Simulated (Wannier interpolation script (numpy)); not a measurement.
# Spin Hall conductivity of CaCd

CaCd, cubic, space group Pm3̄m (No. 221), a = 3.809 Å. The sum runs over 84 × 84 × 84 k-points of a Wannier model, built from a PBE run with spin–orbit coupling in Quantum ESPRESSO on 4 × 4 × 4 points, with Fermi occupations at 100 K. σ^z_xy is the flow along x of spin along z, driven by a field along y. Values are in (ħ/e) S/cm and double in the other common unit, ħ/2e. In this cubic crystal one number holds for every such set of perpendicular axes, up to the sign.

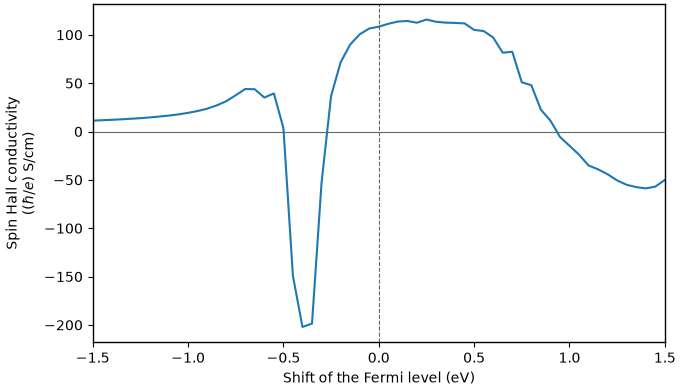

## Questions

1. How large is the spin Hall conductivity at the Fermi level?
2. Does the sign change within the plot, and where?
3. Would a small change of filling matter?

## Answers

1. 108 (ħ/e) S/cm.
2. Yes, at about −0.50, −0.25 and +0.95 eV.
3. Somewhat: within ±0.1 eV the value runs from 100 to 114 (ħ/e) S/cm.

The unnamed code, with its own potentials, gives 117 (ħ/e) S/cm for the same cell. Small kinks in the curve can come from the finite mesh. Moving along the axis means filling or emptying the same bands, so it only hints at what an alloy would do. Impurity scattering (skew scattering, side jump) isn't included. The structure is taken as given: this run doesn't tell whether it is the form that the compound takes at room conditions.

Values given without a source come from calculations.

Measured cost of this study's runs, whether or not they are used above (PBE, spin-orbit, CaCd, 2 atoms, cutoff 1183.7 eV), on shared hosts:

| program | run | k-mesh | hardware | wall time |
| --- | --- | --- | --- | --- |
| Quantum ESPRESSO's pw.x | SCF | 6×6×6 | 4 MPI ranks of Arm Neoverse V2 | 47 s |
| Quantum ESPRESSO's pw.x | states at fixed density | 4×4×4 | 4 MPI ranks of Arm Neoverse V2 | 4.4 min |
| Wannier interpolation script | sums over meshes up to 84×84×84 | 4×4×4 | 4 threads of Arm Neoverse V2 | 29 s |

Each time is that of one step. Some steps read the files of earlier runs, which need not all be listed here.
